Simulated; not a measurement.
**Zr3Ti2N5: from a guess to a relaxed structure**

The task: take a trial cell of Zr3Ti2N5 to zero force and stress.

Program: an electronic-structure code. Level of theory: DFT PBE, scalar-relativistic, plane waves, PAW. These are calculated values, not measurements.

**1. The starting structure**

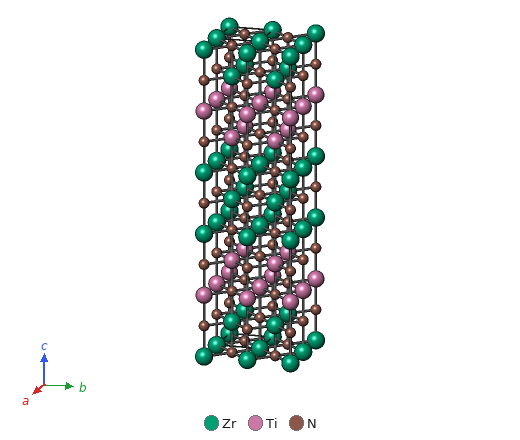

The starting structure, seen slightly off an axis (zirconium teal, titanium pink, nitrogen brown). 2×2×1 cells are drawn. Atoms on the faces are drawn again on the opposite ones. The cell drawn here is the conventional one.

Structure file:

```cif
data_structure
_symmetry_space_group_name_H-M 'I4/mmm'
_symmetry_Int_Tables_number 139
_cell_length_a 3.3312
_cell_length_b 3.3312
_cell_length_c 23.5551
_cell_angle_alpha 90.000
_cell_angle_beta 90.000
_cell_angle_gamma 90.000
_cell_volume 261.39
loop_
_atom_site_label
_atom_site_type_symbol
_atom_site_symmetry_multiplicity
_atom_site_Wyckoff_symbol
_atom_site_fract_x
_atom_site_fract_y
_atom_site_fract_z
_atom_site_occupancy
Zr1 Zr 4 e 0.00000 0.00000 0.40000 1
Zr2 Zr 2 a 0.00000 0.00000 0.00000 1
Ti1 Ti 4 e 0.50000 0.50000 0.30000 1
N1 N 4 e 0.50000 0.50000 0.20000 1
N2 N 4 e 0.50000 0.50000 0.40000 1
N3 N 2 b 0.50000 0.50000 0.00000 1
```

The start is an ordering of an alloy on its end members' structure types: elements ordered on the sites of the ZrN type, Ti/Zr on Zr (I4/mmm, No. 139).

**2. A first look at the guess**

The input, input.yaml:

```yaml
crystal:
  lattice:
    - [-1.66559508, 1.66559508, 11.77753575]
    - [1.66559508, -1.66559508, 11.77753575]
    - [1.66559508, 1.66559508, -11.77753575]
  atoms:
    - { symbol: Zr, position: [0.4, 0.4, 0.0] }
    - { symbol: Zr, position: [0.0, 0.0, 0.0] }
    - { symbol: Zr, position: [0.6, 0.6, 0.0] }
    - { symbol: Ti, position: [0.8, 0.8, 0.0], spin: 1.0 }
    - { symbol: Ti, position: [0.2, 0.2, 0.0], spin: 1.0 }
    - { symbol: "N", position: [0.7, 0.7, 0.0] }
    - { symbol: "N", position: [0.3, 0.3, 0.0] }
    - { symbol: "N", position: [0.9, 0.9, 0.0] }
    - { symbol: "N", position: [0.5, 0.5, 0.0] }
    - { symbol: "N", position: [0.1, 0.1, 0.0] }
basis:
  ecutwfc: 420
kpoints:
  mp_grid: { grid: [8, 8, 8] }
hamiltonian:
  xc: pbe
scf:
  occupations: { method: gaussian, width: 0.1 }
  lower_state_search: "off"
output:
  forces: true
  stress: true
  eigenvalues: true
  populations: true
magnetization:
  spin_polarized: true
```

Started as:

```bash
dft run input.yaml --threads 4 --pin off --max-ram 8192MiB --backend cpu --events-out ev --progress --plain --runs-dir out
```

The program printed, cut to the lines that bear on the results:

```text
Warning: RAYON_NUM_THREADS=4 ignored (pool sized by the plan → 4); use --threads N
[...]
Pseudopotentials: kind: paw
Pseudopotential: Zr, paw, valence charge 12, recommended cutoff 420 eV (normal), Zr.paw
Pseudopotential: Ti, paw, valence charge 12, recommended cutoff 420 eV (normal), Ti.paw
Pseudopotential: N, paw, valence charge 5, recommended cutoff 420 eV (normal), N.paw
Functional definition: PBE
[...]
Crystal: 10 atoms, lattice volume = 130.693 Å³
Basis set: ecut = 420 eV, 2571 PW (Γ), FFT grids on a1+a3, a2+a3, a3, exchange–correlation on 48×48×162 points (8 copies of the dense FFT grid, shifted against one another)
Bands: 54, of which v1, the nominal top of the filled ones, is band 43 counted from 1 (42 counted from 0)
Symmetry: 16 space group operations
Space group: I4/mmm (ITA 139), of the structure as read, at distance tolerance 5.1e-5 Å
[...]
WARN: the starting moments were not kept: the SCF closed with an absolute magnetisation of 2.9e-5 μB, where they sum to 2 μB in size (2 sites). That is at most 0.1 of that sum. Measured as dr2_m measures the in/out step, that magnetisation stands 1.6e-10 eV from none, at or under the [...]
  atom   5  Ti     0.00000000     0.00000000     0.64767363
  atom   6  N      0.00000000    -0.00000000     0.26889481
  atom   7  N      0.00000000     0.00000000    -0.26889481
  atom   8  N      0.00000000     0.00000000    -0.38212232
[...]
--- Stress (GPa, compression-positive) ---
      -27.003808      -0.000000       0.000000
       -0.000000     -27.003808      -0.000000
        0.000000      -0.000000     -27.747085
  P = ⅓ Tr σ = -27.2516 GPa (-272.516 kbar)
--- Band table (eV; the first three rows and the last of 118) ---
[...]
--- Löwdin populations: 10 sites ---
  site symbol       q [e]    m [muB]
     0     Zr     11.1622    -0.0000
     1     Zr     11.1917     0.0000
     2     Zr     11.1622    -0.0000
     3     Ti     11.0298    -0.0000
     4     Ti     11.0298    -0.0000
     5      N      5.8740    -0.0000
     6      N      5.8740    -0.0000
     7      N      5.7813    -0.0000
     8      N      5.7554    -0.0000
     9      N      5.7813    -0.0000
  spilling = 0.004219 (of n_electrons = 85.000000)
```

Run time: 41 s. Hardware: 4 threads of Arm Neoverse V1, shared host; peak memory 0.92 GiB.

Per atom:

| atom | Löwdin electrons |
| --- | --- |
| Zr1 | 11.16 |
| Zr2 | 11.19 |
| Zr3 | 11.16 |
| Ti4 | 11.03 |
| Ti5 | 11.03 |
| N6 | 5.87 |
| N7 | 5.87 |
| N8 | 5.78 |
| N9 | 5.76 |
| N10 | 5.78 |

The Löwdin counts miss 0.36 of the 85 electrons, which the atomic orbitals do not span, so they are no charges.

From the probe: pressure -27.3 GPa, largest force 0.75 eV/Å, gap on this mesh none (metal). A guess like this is first relaxed loosely on the coarse mesh.

[end of part 1 of 4]
